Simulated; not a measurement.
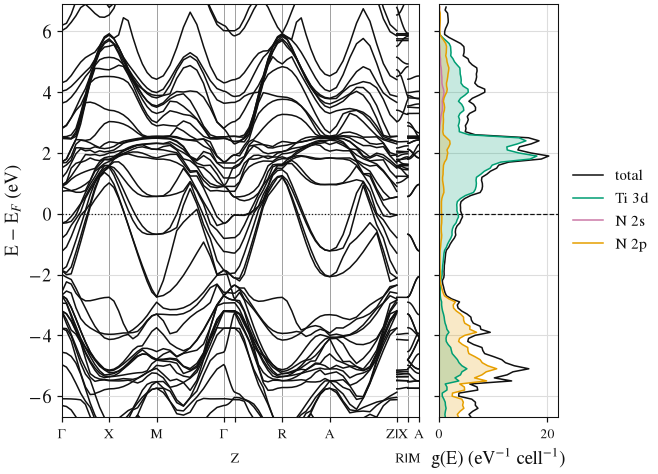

Band structure and density of states. Energies are counted from the Fermi level. The partial curves are projected on Löwdin-orthogonalised atomic shells.

Which Bravais lattice do the labels of the path belong to?

Answer. A primitive tetragonal lattice: the path Γ–X–M–Γ–Z–R–A–Z|X–R|M–A runs through the special points of its Brillouin zone.

System: Ti5AlN6, space group P4/mmm, 12 atoms in the cell.

Computed with an electronic-structure code: DFT PBE, scalar-relativistic, plane waves, PAW, no spin polarisation, 12×12×4 k mesh, 420 eV cutoff, Gaussian smearing of 0.1 eV.

Does this material conduct, going by its bands?

Answer. A metal: 7 bands cross the Fermi level along this path.

What is the density of states at the Fermi level?

Answer. The density of states at the Fermi level is about 4.2 per eV and cell (mean within 0.25 eV), or 0.35 per atom.

Where is the centre of the Ti 3d band?

Answer. Over the range shown, the centre of the Ti 3d weight lies 1.0 eV above the Fermi level, and about 25 % of the shell is filled.

What carries the states at the Fermi level?

Answer. By projected weight, the states within 0.3 eV of the Fermi level are Ti 3d (85 %) and N 2p (15 %).

The structure is an invented one, so it need not be a known or stable phase. The electron count is odd and the run has no spin polarisation, so a magnetic state may lie lower.

Timing: the PBE single point behind this (12 atoms in its input) took 2.8 min on one thread of Intel Xeon at 2.5 GHz (Skylake/Cascade Lake), with a peak memory of 0.9 GiB. The command was `dft run input.yaml --threads 1 --pin off --max-ram 2560MiB --backend cpu --events-out ev --progress --plain --runs-dir out`. The host was shared with other jobs. The program was a development build.
